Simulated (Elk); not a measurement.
# How BeS absorbs and reflects light

Wanted: where BeS starts to absorb, how strongly, and its refractive index. The cell comes from an older database entry, whose edges can differ from later determinations, mostly by under a per cent.

Calculated with Elk 11.2.3 (patched build); DFT, LDA, all-electron APW+lo, Dirac cores, scalar-relativistic bands, independent-particle optical response without local fields.

The database entry behind the starting cell differs from later determinations by our own check (0.1 to 0.3 % short, probably kX units), so it need not match the best structure at ambient conditions.

## (1) Set-up

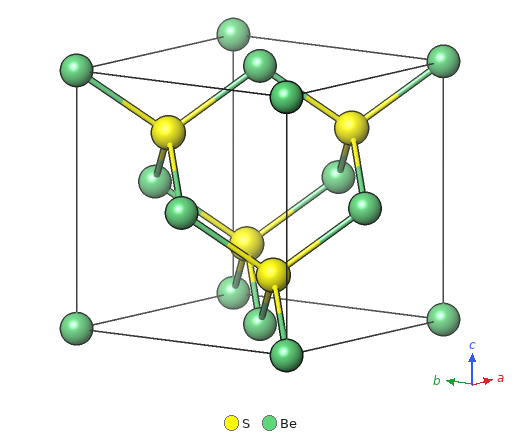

The starting structure, seen from a free direction (sulfur yellow, beryllium green). This picture shows the conventional cell, with its axes. Bonds to atoms that aren't drawn are left out. Some periodic images of atoms are drawn too.

## (2) Ground state

First the ground state: is it a metal or has it a gap?

This step: DFT, LDA, all-electron APW+lo, Dirac cores, scalar-relativistic bands, ground state (Elk 11.2.3 (patched build)).

Input file elk.in:

```
tasks
  0
  120

xctype
  3

nempty
  12

lorbcnd
  .true.

rgkmax
  7.0

swidth
  0.0018375

maxscl
  100

epsengy
  1e-05

sppath
  './'

avec
  0.000000000000 4.582585852217 4.582585852217
  4.582585852217 0.000000000000 4.582585852217
  4.582585852217 4.582585852217 0.000000000000

atoms
  2
  'S.in'
  1
  0.750000000000 0.750000000000 0.750000000000   0.000 0.000 0.000
  'Be.in'
  1
  0.000000000000 0.000000000000 0.000000000000   0.000 0.000 0.000

ngridk
  11 11 11
```

Started as:

```
$ OMP_NUM_THREADS=4 elk
```

Numbers of over 12 decimals in the logs are rounded to 6 here.

The log of the run:

```text
┌─────────────────────────┐
│ Elk code version 11.2.3 │
└─────────────────────────┘

All units are atomic (Hartree, Bohr, etc.)

┌─────────────────────────────────────────────────┐
│ Ground-state run starting from atomic densities │
└─────────────────────────────────────────────────┘

Lattice vectors :
   0.000000000       4.582585852       4.582585852
   4.582585852       0.000000000       4.582585852
   4.582585852       4.582585852       0.000000000

Reciprocal lattice vectors :
 -0.6855502013      0.6855502013      0.6855502013
  0.6855502013     -0.6855502013      0.6855502013
  0.6855502013      0.6855502013     -0.6855502013

Unit cell volume      :    192.4694590
Brillouin zone volume :    1.288777008

Muffin-tin inner radius fraction :   0.1000000000E-01

Nuclei treated as point charges

Species : 1 (S)
 parameters loaded from : S.in
 name : sulphur
 nuclear charge    :   -16.00000000
 electronic charge :    16.00000000
 atomic mass :    58450.91931
 muffin-tin radius :    2.155249670
 number of radial points in muffin-tin :    397
 inner part over the whole radius :   0.9761961625E-02
 number on inner part of muffin-tin    :    277
 approximate nuclear radius :   0.6195814986E-04
 number of mesh points to nuclear radius :    126
 atomic positions (lattice), magnetic fields (Cartesian) :
  1 :   0.00000000  0.00000000  0.00000000    0.00000000  0.00000000  0.00000000

Species : 2 (Be)
 parameters loaded from : Be.in
 name : beryllium
 nuclear charge    :   -4.000000000
 electronic charge :    4.000000000
 atomic mass :    16428.20280
 muffin-tin radius :    1.763386093
 number of radial points in muffin-tin :    297
 inner part over the whole radius :   0.9891453673E-02
 number on inner part of muffin-tin    :    202
 approximate nuclear radius :   0.4290726161E-04
 number of mesh points to nuclear radius :     78
 atomic positions (lattice), magnetic fields (Cartesian) :
  1 :   0.25000000  0.25000000  0.25000000    0.00000000  0.00000000  0.00000000

Total number of atoms per unit cell :    2
Total muffin-tin volume :    64.90386144
 ratio of muffin-tin to unit cell volume :   0.3372164175

Spin treatment :
 spin-unpolarised

Number of Bravais lattice symmetries :   48
Number of crystal symmetries         :   24
Crystal has no inversion symmetry
Complex Hermitian eigensolver will be used

k-point grid :     11    11    11
k-point offset :    0.000000000       0.000000000       0.000000000
k-point set is reduced with full crystal symmetry group
Total number of k-points :       91

Muffin-tin radius times maximum |G+k| :    7.000000000
 using average radius
Maximum |G+k| for APW functions       :    3.572671931
Maximum (1/2)|G+k|²                   :    6.381992365
Maximum |G| for potential and density :    12.00000000
Constant for pseudocharge density :    6
 order of it for each species :   13  13
 order of it for pair densities of each species (exact exchange by exxq0 0: 13) :   12   7
Radial integration step length :    1

G-vector grid sizes :     25    25    25
Number of G-vectors :     5601

Maximum angular momentum used for
 APW functions            :    8
 outer part of muffin-tin :    6
 inner part of muffin-tin :    2

Total nuclear charge    :   -20.00000000
Total core charge       :    12.00000000
Total valence charge    :    8.000000000
Total excess charge     :    0.000000000
Total electronic charge :    20.00000000

Effective Wigner radius, rₛ :    1.319515229

Number of empty states         :     24
Total number of valence states :     29
Total number of core states    :     12

Conduction state local-orbitals added automatically
Third-order local-orbitals added for an l without core states : F
Total number of local-orbitals :    107

Exchange-correlation functional :      3     0     0
 Perdew-Wang/Ceperley-Alder, Phys. Rev. B 45, 13244 (1992)
 gradient requirement :    0
 local density approximation (LDA)

Smearing type :    3
 Fermi-Dirac
Smearing width :   0.1837500000E-02
Effective electronic temperature (K) :    580.2366081

Mixing type :    3
 Broyden mixing, J. Phys. A: Math. Gen. 17, L317 (1984)

Kohn-Sham potential initialised from atomic data

┌──────────────────────────────┐
│ Self-consistent loop started │
└──────────────────────────────┘

┌─────────────────┐
│ Loop number : 1 │
└─────────────────┘

Energies :
 Fermi                       :     0.74158559800374E-01
 sum of occupied eigenvalues :     -231.31173472539
 electron kinetic            :      414.00944530761
 core electron kinetic       :      398.86691233243
 Coulomb                     :     -799.71466840788
 Coulomb potential           :     -606.90129807358
 nuclear-nuclear             :     -73.633662598087
 electron-nuclear            :     -846.61813463515
 Hartree                     :      120.53712882536
 Madelung                    :     -496.26401937109
 xc potential                :     -38.419881959424
 exchange                    :     -25.708727899560
 correlation                 :     -1.495799
 electron entropic           :    -0.37710165318276E-11
 total energy                :     -412.90975037483

Density of states at Fermi energy :   0.5439408790E-07
 (states/Hartree/unit cell)

Estimated indirect band gap :   0.1243093928
 from k-point 1 to k-point 46
Estimated direct band gap   :   0.2101718881
 at k-point 1

Charges :
 core                        :    12.00000000
 valence                     :    8.000000000
 interstitial                :    2.575672226
 muffin-tins (core leakage)
  species : 1 (S)
   atom 1                    :    14.62214814     (  0.9095416674E-04)
  species : 2 (Be)
   atom 1                    :    2.802179632     (  0.1546862000E-02)
 total in muffin-tins        :    17.42432777
 total calculated charge     :    19.99835344
 total charge                :    20.00000000
 error                       :   0.1646560962E-02

┌─────────────────┐
│ Loop number : 2 │
└─────────────────┘

Energies :
 Fermi                       :     0.75219059630533E-01
 sum of occupied eigenvalues :     -231.28794026371
 electron kinetic            :      413.57260967568
 core electron kinetic       :      398.56790495432
 Coulomb                     :     -799.70826639876
 Coulomb potential           :     -606.90345785928
 nuclear-nuclear             :     -73.633662598087
 electron-nuclear            :     -846.60322543973
 Hartree                     :      120.52862163906
 Madelung                    :     -496.25653746912
 xc potential                :     -37.957092080103
 exchange                    :     -25.708066908903
 correlation                 :     -1.495771
 electron entropic           :    -0.37708295032454E-11
 total energy                :     -413.33949471706

Density of states at Fermi energy :   0.5439403620E-07
 (states/Hartree/unit cell)

Estimated indirect band gap :   0.1240890760
 from k-point 1 to k-point 46
Estimated direct band gap   :   0.2100498430
 at k-point 1

Charges :
 core                        :    12.00000000
 valence                     :    8.000000000
 interstitial                :    2.576947978
 muffin-tins (core leakage)
  species : 1 (S)
   atom 1                    :    14.62085363     (  0.9097262867E-04)
  species : 2 (Be)
   atom 1                    :    2.802198396     (  0.1546533140E-02)
 total in muffin-tins        :    17.42305202
 total calculated charge     :    19.99835365
 total charge                :    20.00000000
 error                       :   0.1646347975E-02

RMS change in Kohn-Sham potential (target) :   0.9167269326E-01 (  0.1000000000E-05)
Absolute change in total energy (target)   :   0.4297443422     (  0.1000000000E-04)

[... 12 loops left out ...]

┌──────────────────┐
│ Loop number : 15 │
└──────────────────┘

Energies :
 Fermi                       :     0.182168
 sum of occupied eigenvalues :     -229.10077352683
 electron kinetic            :      413.87238067947
 core electron kinetic       :      398.90277016893
 Coulomb                     :     -799.39867568216
 Coulomb potential           :     -607.08745125983
 nuclear-nuclear             :     -73.633662598087
 electron-nuclear            :     -845.80943697738
 Hartree                     :      120.04442389331
 Madelung                    :     -495.85495005225
 xc potential                :     -35.885702946473
 exchange                    :     -25.670974083612
 correlation                 :     -1.494013
 electron entropic           :    -0.37623147895826E-11
 total energy                :     -412.69128199789

Density of states at Fermi energy :   0.5439409138E-07
 (states/Hartree/unit cell)

Estimated indirect band gap :   0.1091586242
 from k-point 1 to k-point 46
Estimated direct band gap   :   0.2042658724
 at k-point 1

Charges :
 core                        :    12.00000000
 valence                     :    8.000000000
 interstitial                :    2.668794252
 muffin-tins (core leakage)
  species : 1 (S)
   atom 1                    :    14.54388852     (  0.9049120238E-04)
  species : 2 (Be)
   atom 1                    :    2.787317226     (  0.1507996841E-02)
 total in muffin-tins        :    17.33120575
 total calculated charge     :    19.99838448
 total charge                :    20.00000000
 error                       :   0.1615516429E-02

RMS change in Kohn-Sham potential (target) :   0.7432383258E-08 (  0.1000000000E-05)
Absolute change in total energy (target)   :   0.2894465581E-05 (  0.1000000000E-04)

Convergence targets achieved

┌──────────────────┐
│ Loop number : 16 │
└──────────────────┘

Energies :
 Fermi                       :     0.182168
 sum of occupied eigenvalues :     -229.10077352890
 electron kinetic            :      413.87238066533
 core electron kinetic       :      398.90277021094
 Coulomb                     :     -799.39867566232
 Coulomb potential           :     -607.08745129264
 nuclear-nuclear             :     -73.633662598087
 electron-nuclear            :     -845.80943692082
 Hartree                     :      120.04442385659
 Madelung                    :     -495.85495001600
 xc potential                :     -35.885702901591
 exchange                    :     -25.670974081001
 correlation                 :     -1.494013
 electron entropic           :    -0.37623147895826E-11
 total energy                :     -412.69128198947

Density of states at Fermi energy :   0.5439409177E-07
 (states/Hartree/unit cell)

Estimated indirect band gap :   0.1091586257
 from k-point 1 to k-point 46
Estimated direct band gap   :   0.2042658739
 at k-point 1

Charges :
 core                        :    12.00000000
 valence                     :    8.000000000
 interstitial                :    2.668794265
 muffin-tins (core leakage)
  species : 1 (S)
   atom 1                    :    14.54388852     (  0.9049120279E-04)
  species : 2 (Be)
   atom 1                    :    2.787317216     (  0.1507996826E-02)
 total in muffin-tins        :    17.33120574
 total calculated charge     :    19.99838448
 total charge                :    20.00000000
 error                       :   0.1615516419E-02

┌──────────────────────────────┐
│ Self-consistent loop stopped │
└──────────────────────────────┘

Warning : core states of species 2 leak from the muffin-tin :   0.1507996826E-02

Wrote STATE.OUT
```

Wall time 13 s (4 threads of Arm Neoverse V1, shared host); peak memory 0.07 GiB; 47 s of CPU time.

Read-outs, printed or worked out from the files:

```
total energy           : -412.7 Ha
Fermi energy           : 4.957 eV
DOS at the Fermi level : 2.00e-9 states/eV/cell
gap on the k-mesh      : 2.970 eV
direct gap on the mesh : 5.558 eV
```

There is a gap, 2.97 eV on this mesh (points off the mesh can give less), so no carriers' term is needed.

## (3) Independent particles

The spectrum is a sum over vertical transitions between filled and empty bands at the fixed density, so many empty bands are needed.

This step: DFT, LDA, all-electron APW+lo, Dirac cores, scalar-relativistic bands, independent-particle optical response without local fields (Elk 11.2.3 (patched build)).

elk.in, as its differences from that of step 2:

```diff
@@ -1,4 +1,6 @@
 tasks
-  0
-  120
+  121
+
+optcomp
+  1 1
 
@@ -17,9 +19,7 @@
 swidth
-  0.0018375
+  0.0055124
 
-maxscl
-  100
-
-epsengy
-  1e-05
+wplot
+  400 100 0
+  0.0 0.58799
```

Started as:

```
$ OMP_NUM_THREADS=4 elk
```

The log of the run:

```text
┌─────────────────────────────────┐
│ Elk code version 11.2.3 started │
└─────────────────────────────────┘

┌────────────────────┐
│ Current task : 121 │
└────────────────────┘
Info(checkmt): changed muffin-tin radius of species 1 (S) from   2.2000 to   2.1552
Info(checkmt): changed muffin-tin radius of species 2 (Be) from   1.8000 to   1.7634

Info(findsymcrys): atomic basis shift (lattice) :
  0.2500000000      0.2500000000      0.2500000000
See GEOMETRY.OUT for new atomic positions

Info(dielectric):
 dielectric tensor written to EPSILON_ij.OUT
 optical conductivity written to SIGMA_ij.OUT
 for components
  i = 1, j = 1

┌──────────────────┐
│ Elk code stopped │
└──────────────────┘
```

Elapsed: 0.99 s, on 4 threads; peak memory 0.04 GiB.

This step gave:

```
electronic dielectric constant ε∞, mean over x, y and z (by symmetry where fewer were run) : 5.732
main peak of Im epsilon, first axis                                                        : 6.768 eV
```

Values under the direct gap are tails of Lorentzian lines. Table of Im ε, E ∥ x by photon energy; read off at these points:

```
photon energy (eV)  Im ε, E ∥ x
               0.0            0
               1.0       0.0279
               2.0       0.0639
               3.0        0.124
               4.0        0.259
               5.0        0.830
               6.0         10.1
               6.8         19.4
               7.0         14.8
               7.5         15.2
               8.0         10.3
               9.0         4.88
              10.0         5.07
              11.0         1.44
              12.0         1.97
              13.0         1.25
              14.0         1.03
              15.0        0.713
```

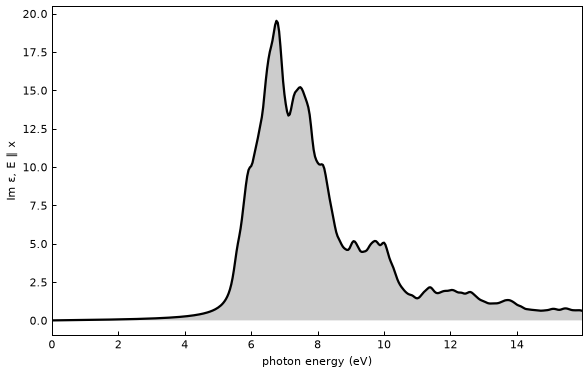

Im ε, E ∥ x, plotted against photon energy.

Table of Re ε, E ∥ x by photon energy:

```
photon energy (eV)  Re ε, E ∥ x
                 0         5.73
                 2         6.12
                 4         7.92
                 6         13.7
                 8        -4.35
                10        -3.52
                12        -1.52
                14        -1.38
```

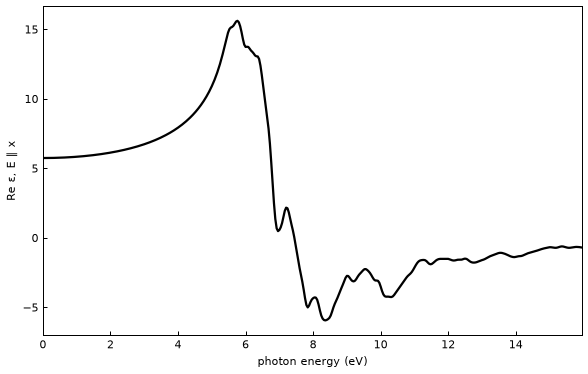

Re ε, E ∥ x, plotted against photon energy.

The reflectivity at normal incidence, E ∥ x has structure finer than the step of the table below, so its rows give means over 1 eV, whole bins alone (the curve runs from 0 to 16.0 eV). Peaks (eV: height): 6.8: 50.6, 8.5: 60.0, 10.6: 65.7, 13.1: 53.7, 14.2: 57.8.

Reflectivity at normal incidence, E ∥ x against photon energy; means over each step:

```
photon energy (eV)  reflectivity at normal incidence, E ∥ x (%)
                 1                                         17.2
                 2                                         18.0
                 3                                         19.7
                 4                                         22.8
                 5                                         29.2
                 6                                         39.9
                 7                                         47.7
                 8                                         55.1
                 9                                         51.0
                10                                         53.6
                11                                         55.7
                12                                         45.0
                13                                         50.1
                14                                         51.2
                15                                         46.9
```

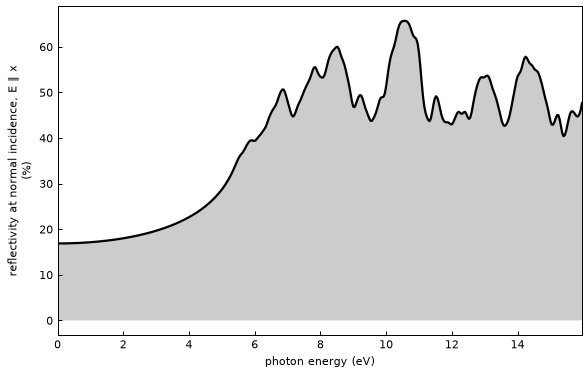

Reflectivity at normal incidence, E ∥ x against photon energy.

The refractive index n and extinction k by photon energy:

```
photon energy (eV)      n        k
                 0   2.39        0
                 1   2.41  0.00578
                 2   2.47   0.0129
                 3   2.59   0.0239
                 4   2.81   0.0460
                 5   3.30    0.126
                 6   3.92     1.28
                 7   2.77     2.67
                 8   1.85     2.79
                 9   1.19     2.04
                10   1.15     2.20
                11  0.468     1.54
                12  0.696     1.42
                13  0.462     1.35
                14  0.412     1.25
                15  0.390    0.915
```

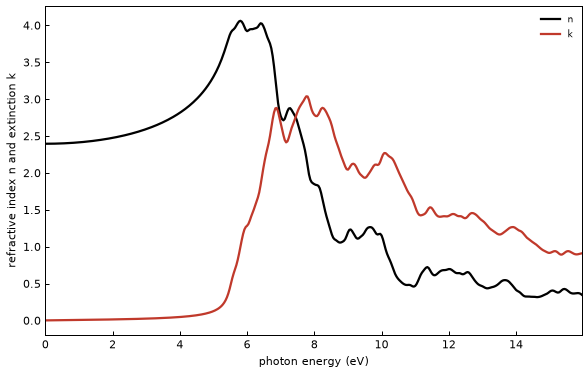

Refractive index n and extinction k against photon energy.

Values under the direct gap are tails of Lorentzian lines. The loss function −Im 1/ε at q → 0, E ∥ x by energy loss; read off at these points:

```
energy loss (eV)  loss function −Im 1/ε at q → 0, E ∥ x
             0.0                                      0
             1.0                                 8.2e-4
             2.0                                0.00171
             3.0                                0.00274
             4.0                                0.00412
             5.0                                0.00694
             6.0                                 0.0347
             7.0                                 0.0677
             8.0                                 0.0825
             9.0                                  0.156
            10.0                                  0.133
            11.0                                  0.215
            12.0                                  0.318
            13.0                                  0.300
            13.5                                  0.453
            14.0                                  0.347
            15.0                                  0.729
            15.4                                  0.775
            15.8                                  0.754
```

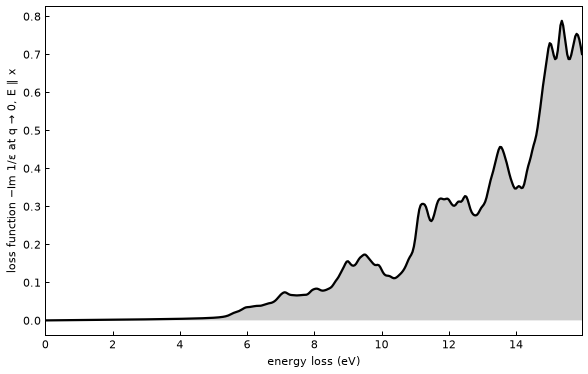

Loss function −Im 1/ε at q → 0, E ∥ x against energy loss.

Optical constants at common wavelengths, from n + ik = √ε:

```
wavelength (nm)     n      k  R (%)     1/α
           1064  2.42  0.007   17.2   12 µm
            800  2.44  0.009   17.5  6.8 µm
            633  2.47  0.013   18.0  4.0 µm
            532  2.51  0.016   18.4  2.7 µm
            405  2.60  0.025   19.8  1.3 µm
            248  3.30  0.125   28.7  157 nm
            193  4.02  1.901   44.2  8.1 nm
```

Below the direct gap, k and the depth come from the tails of the Lorentzian lines, not from transitions.

Rows near the edge hang on the gap, which this functional as a rule makes too small, and phonon-assisted absorption is left out.

## (4) Outcome

```json
{"electronic dielectric constant ε∞, mean over x, y and z (by symmetry where fewer were run) (independent particles)": "5.73", "main peak of Im epsilon, first axis": "6.77 eV"}
```

**Reading.** At this level (LDA, independent particles) BeS has ε∞ = 5.73 and n = 2.41 at 1550 nm, and Im ε peaks at 6.8 eV. On the mesh the gap is 2.97 eV and the least direct gap 5.56 eV, so on this mesh the band edges lie at different points. Distinct maxima of Im ε, read by a parabola through the highest points, lie at 6.77 eV (20) and 7.47 eV (15). Excitons and phonon-assisted transitions are missing, and so are local fields; LDA gaps are as a rule too small, which pulls the onset down and ε∞ up. The sum runs over mesh points, so small or evenly spaced maxima can still be ripples of the mesh.

[Machine, clock and banner lines and Python warnings are left out of the logs.]

[Logs are printed without paths, hosts, clocks, repeated set-up lines and the standing remarks that a program may print on its own settings, such as how far it seeks lower states.]

[Hosts, paths, dates, database ids (printed as entryN), source tags and the programs' standing remarks are cut or masked in the printed files.]
